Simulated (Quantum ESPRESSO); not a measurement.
# Electron bands of KBr

KBr in the cubic space group Fm3̄m; a = 6.600 Å. The bands below were calculated in Quantum ESPRESSO with the PBE functional and spin–orbit coupling (a plane-wave cutoff of 1034 eV). Dots are the computed points. Zero is the top of the valence band.

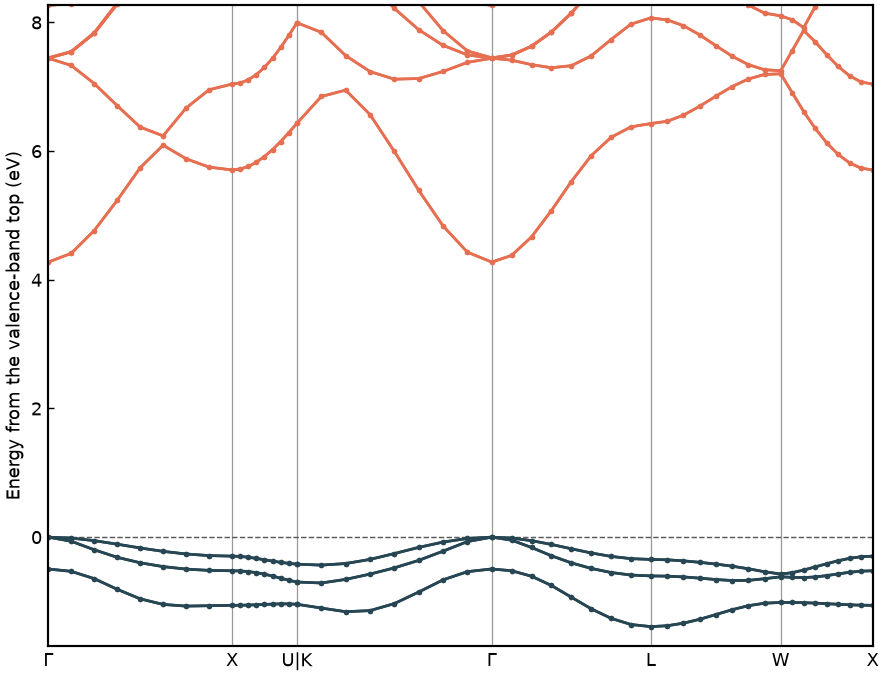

**Where on the path does the valence band peak?** At Γ.

**Where does the lowest empty state lie?** At Γ.

**Is the gap on this path direct, and how large is it?** Direct, 4.28 eV.

PBE as a rule gives too small a gap, so the measured one is probably larger.

Measured cost of this study's runs, whether or not they are used above (Quantum ESPRESSO's pw.x, PBE, spin-orbit, KBr, 2 atoms, cutoff 76 Ry), all on 4 MPI ranks of Arm Neoverse V1, shared host:

| run | k-mesh | wall time |
| --- | --- | --- |
| SCF | 6×6×6 | 41 s |
| bands at fixed density | – | 43 s |

Each time is that of one step. Some steps read the files of earlier runs, which need not all be listed here.

[This study's Quantum ESPRESSO runs used version 7.5.]
